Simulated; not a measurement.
**Run report: ZrOs, single-point calculation**

The run: single-point calculation of ZrOs (2 atoms in the cell). Method and program: DFT PBEsol, scalar-relativistic, plane waves, PAW, no spin polarisation.

The structure derives from an entry of the Crystallography Open Database. It belongs to a series of runs on one base structure; here: atom 1 (Zr) moved by (-0.200, -0.100) A along x and y. Figures and captions count atoms from 1; the log counts them from 0 in places.

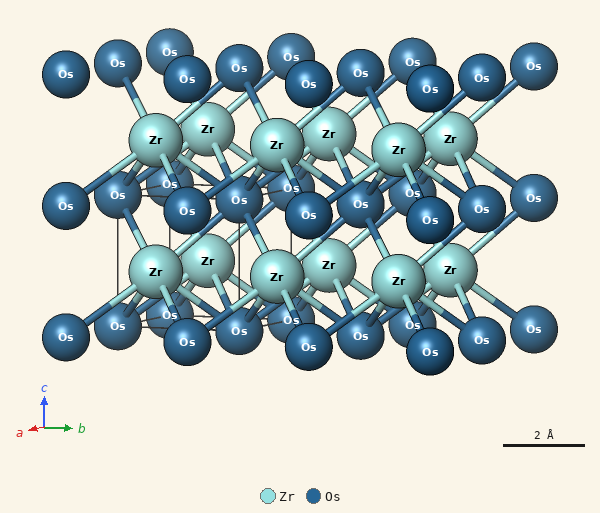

Fig. 1: The structure (ball-and-stick view of the cell of the calculation, set on other vectors, repeated 2 × 3 × 2, seen at an oblique angle). An atom can appear more than once, as a periodic image.

## Input file
```yaml
crystal:
  lattice:
    - [3.263, 0.0, 0.0]
    - [0.0, 3.263, 0.0]
    - [0.0, 0.0, 3.263]
  atoms:
    - { symbol: Zr, position: [0.4387067116, 0.4693533558, 0.5] }
    - { symbol: Os, position: [0.0, 0.0, 0.0] }
basis:
  ecutwfc: 420
kpoints:
  mp_grid: { grid: [14, 14, 14] }
hamiltonian:
  xc: pbesol
scf:
  occupations: { method: gaussian, width: 0.15 }
output:
  forces: true
  stress: true
  eigenvalues: true
```

Run on 1 thread of Arm Neoverse V2, 24 GiB of memory available, shared host.

Launched with:
```bash
dft run input.yaml --threads 1 --pin off --max-ram 2560MiB --backend cpu --events-out ev --progress --plain --runs-dir out
```

## The program's output
```
Engine: dft, aarch64-unknown-linux-gnu
Pseudopotentials: kind: paw
Pseudopotential: Zr, paw, valence charge 12, recommended cutoff 420 eV (normal), Zr.paw
Pseudopotential: Os, paw, valence charge 16, recommended cutoff 420 eV (normal), Os.paw
Functional definition: PBEsol
  exchange = pbesol_x
  correlation = pbesol_c
Crystal: 2 atoms, lattice volume = 34.742 Å³
Basis set: ecut = 420 eV, 691 PW (Γ), exchange–correlation on 48×48×48 points (8 copies of the dense FFT grid, shifted against one another)
Bands: 18, of which v1, the nominal top of the filled ones, is band 14 counted from 1 (13 counted from 0)
Symmetry: 2 space group operations
Space group: Pm (ITA 6), of the structure as read, at distance tolerance 3.3e-5 Å
k-points: 800 of 2744 (time reversal used)
Non-local potential: Zr, projectors of the file, l = 0: 3, l = 1: 2, l = 2: 2, l = 3: 2
Non-local potential: Os, projectors of the file, l = 0: 3, l = 1: 2, l = 2: 2, l = 3: 1
PAW form: soft (Blöchl's): semilocal exchange-correlation on the pseudo side does not see the compensation charge
PAW frozen core: Zr, regenerated for the run's functional, and the local potential with it (the file was generated under x = pbe(κ = 0.804, μ = 0.2195149727645171), c = pbe(β = 0.06672455060314922))
PAW frozen core: Os, regenerated for the run's functional, and the local potential with it (the file was generated under x = pbe(κ = 0.804, μ = 0.2195149727645171), c = pbe(β = 0.06672455060314922))
PAW one-centre angular grid: Zr, 590 points (default); XC on 64 Gauss nodes
PAW one-centre angular grid: Os, 590 points (default); XC on 64 Gauss nodes
Initial density: superposition of atomic densities (neutral atoms: chi_scale 0, normalization atom), corrected by the library's trained network
Initial wavefunctions: pseudopotential atomic-orbital guess
Functional: x = pbesol(κ = 0.804, μ = 0.12345679012345678), c = pbesol(β = 0.046)
SCF iter   1: F=—  HF=-15380.559292 eV  |F-HF|=—  |Δ(HF+E_count)|=         —  Δρ=3.50e-3  dr2=2.06e-3  ethr=1.77e-3  ⟨swp⟩=4.0  Hψ=57823  notcnv=0
preconditioner: auto → none  [metal: Δε(μ)=0.013 eV  Ē_g=5.266 eV  σ=0.150 eV  W_gap=0.05  n_scr=6 (ndim 8)  ℏωp=21.8 eV  f_vac=0.000  D(μ)=0.40/eV (n_scr^D=0)  sad-step TF]
SCF iter   2: F=—  HF=-15380.559752 eV  |F-HF|=—  |Δ(HF+E_count)|=   4.60e-4  Δρ=2.03e-3  dr2=8.71e-4  ethr=7.35e-6  ⟨swp⟩=2.1  Hψ=25117  notcnv=0
SCF iter   3: F=—  HF=-15380.559599 eV  |F-HF|=—  |Δ(HF+E_count)|=   1.53e-4  Δρ=1.88e-4  dr2=1.77e-5  ethr=3.11e-6  ⟨swp⟩=2.0  Hψ=18834  notcnv=0
SCF iter   4: F=—  HF=-15380.559593 eV  |F-HF|=—  |Δ(HF+E_count)|=   6.10e-6  Δρ=8.69e-5  dr2=4.23e-6  ethr=6.32e-8  ⟨swp⟩=2.0  Hψ=23973  notcnv=0
SCF iter   5: F=—  HF=-15380.559592 eV  |F-HF|=—  |Δ(HF+E_count)|=   1.10e-6  Δρ=3.55e-5  dr2=6.19e-7  ethr=1.51e-8  ⟨swp⟩=2.1  Hψ=18840  notcnv=0
SCF iter   6: F=-15380.559592 eV  HF=-15380.559592 eV  |F-HF|=3.84e-8  |Δ(HF+E_count)|=   1.65e-7  Δρ=9.28e-6  dr2=4.93e-8  ethr=3.57e-10  ⟨swp⟩=4.0  Hψ=49347  notcnv=0
SCF 1 converged in 6 iterations: F = -15380.559592 eV  dr2 = 4.93e-8
  greatest PAW one-centre occupation: 1.000 electrons in one spin orbital (limit 2), on the Os atom at site 1 (counted from 0), in its partial waves of l = 0
SCF converged after 6 iterations
Free energy (F): -15380.559592 eV
Harris-Foulkes:  -15380.559592 eV  (|F-HF|=3.84e-8)
Internal energy: -15380.555061 eV  (E = F + TS)
E sigma→0 (E₀):  -15380.557326 eV
Entropy (-TS):   -0.004530 eV (-2.265 meV/atom)
Fermi energy:    19.796510 eV
--- Per-component energies (eV) ---
  E_band       = -186.335832
  E_kinetic    = 899.543623
  E_local      = -1562.053718  (includes V_loc(G=0)·N_el)
  E_nonlocal   = 82.075456
  E_hartree    = 581.811851
  E_xc         = -426.985953
  E_vxc        = -475.778394  (∫ρ·V_xc dr)
  E_paw        = -11779.988222  (= ΣΔE_a)
  E_vpaw       = -293.742735  (= ΣTr[D̂ρ^β])
  E_aug_tail   = -0.000045  (compensation charges beyond the density's cutoff)
  E_ewald      = -3175.371708
  E_core_change = 0.413653  (= ΣΔE_core)
  E_smearing   = -0.004530  (= −TS)
  E_closure    = 0.000000  (closes the sum)
  Σ components = -15380.559592   (vs F -15380.559592, Δ=0.00e0)
--- Forces (eV/Å), atoms counted from 1 ---
  atom   1  Zr     1.49229529     0.77659078     0.00000000
  atom   2  Os    -1.49247324    -0.77674247     0.00000000
  max |Σ_I F_I| component: 1.78e-4 eV/Å
--- Stress (GPa, compression-positive) ---
       -0.583296       1.429744       0.000000
        1.429744       0.450029       0.000000
        0.000000       0.000000       0.748243
  P = ⅓ Tr σ = 0.2050 GPa (2.050 kbar)
--- Band table (eV; the first three rows and the last of 800) ---
  k-point 0: bands = ["-66.1871", "-28.8821", "-25.5994", "-25.5974", "-25.5785", "-6.7910", "-6.7751", "-6.7732", "11.7529", "14.4229", "14.6002", "17.9568", "18.2196", "18.2282", "21.4267", "21.9154", "24.6266", "24.6433"]
  k-point 1: bands = ["-66.1870", "-28.8813", "-25.6026", "-25.5960", "-25.5781", "-6.8010", "-6.7901", "-6.7743", "11.8661", "14.5068", "14.6505", "17.9405", "18.2043", "18.2578", "21.2720", "21.9379", "24.4021", "24.5944"]
  k-point 2: bands = ["-66.1867", "-28.8793", "-25.6087", "-25.5947", "-25.5769", "-6.8779", "-6.7877", "-6.7720", "12.1968", "14.7113", "14.8322", "17.9038", "18.1599", "18.3375", "20.8417", "22.0299", "23.7464", "23.8656"]
  k-point 799: bands = ["-66.1803", "-28.7566", "-25.6667", "-25.6649", "-25.6447", "-7.1968", "-7.1805", "-7.1786", "16.7549", "16.7688", "16.8403", "17.5716", "17.7335", "17.7352", "20.2734", "20.2890", "23.5474", "24.9669"]
```

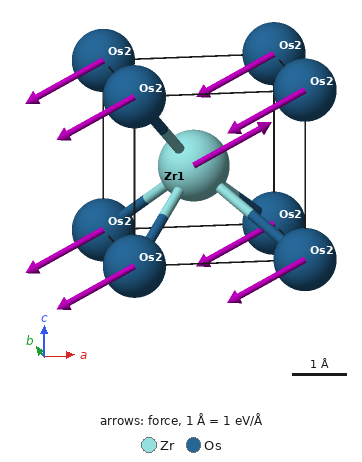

Fig. 2: Forces on the atoms as pink arrows (ball-and-stick view of the cell of the calculation, set on other vectors, seen slightly off an axis; atoms are numbered from 1 in the order of the input). The largest act on Os2 (1.68 eV/Å); Zr1 (1.68 eV/Å). The geometry is not a stationary point of this energy.

## Summary

```tsv
quantity	value
outcome	converged
space group (tolerance 0.01 Å)	Pm (6)
electrons treated	28
free energy	−15380.5596 eV
Fermi energy	19.797 eV
gap on the k-point mesh	none (metallic)
pressure	0.20 GPa
largest force (length of the vector)	1.682 eV/Å
wall time	30 s
peak memory	0.76 GiB
```

## Remarks

Spin–orbit coupling is left out, which matters for Os.
